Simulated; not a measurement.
# The band structure of PbBi₂Te₂S₂ under strain

PbBi₂Te₂S₂ in the trigonal space group R3̄m, a = 4.270 Å and c = 40.413 Å. A PBEsol calculation by the program (a plane-wave cutoff of 420 eV and 6 × 6 × 6 k-points). Changes of the cell edges count from the unstrained cell. Each panel has its zero at its own valence-band top.

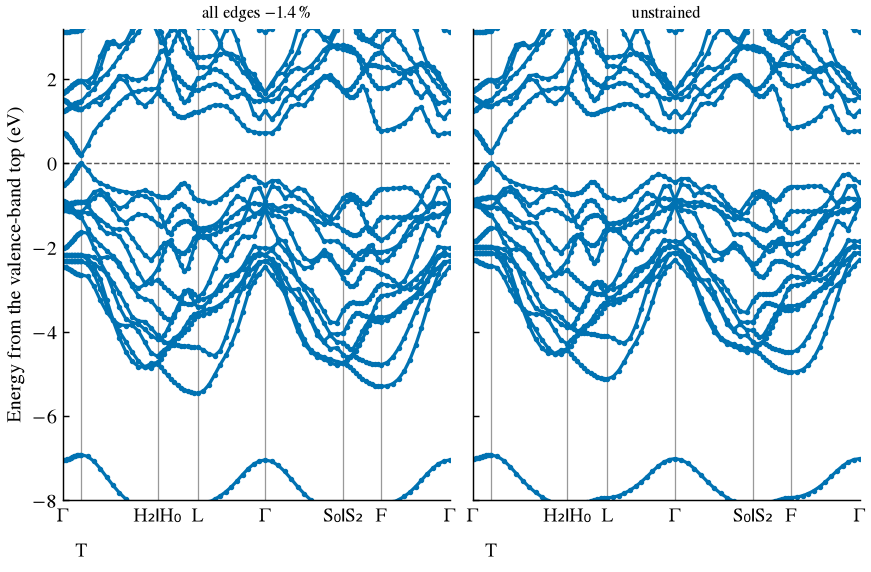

| cell | gap on the path (eV) | smallest vertical gap (eV) | valence top | conduction bottom |
| --- | --- | --- | --- | --- |
| all edges −1.4 % | 0.19 | 0.19 | T | T |
| unstrained | 0.26 | 0.26 | T | T |

The gap on this path is largest in the unstrained cell, 0.26 eV, and smallest at all edges −1.4 %, 0.19 eV. The run leaves out spin–orbit coupling, which for Bi and Pb splits and shifts bands noticeably.

What the underlying runs cost (SCF, bands and DOS, PBEsol, Bi2Te2PbS2, 7 atoms, k-mesh 6×6×6, cutoff 420 eV, dense mesh 12×12×12): 2 runs, 38 to 43 s each, on 4 threads of Intel Xeon Platinum 8259CL at 2.50GHz (Skylake/Cascade Lake), shared host.
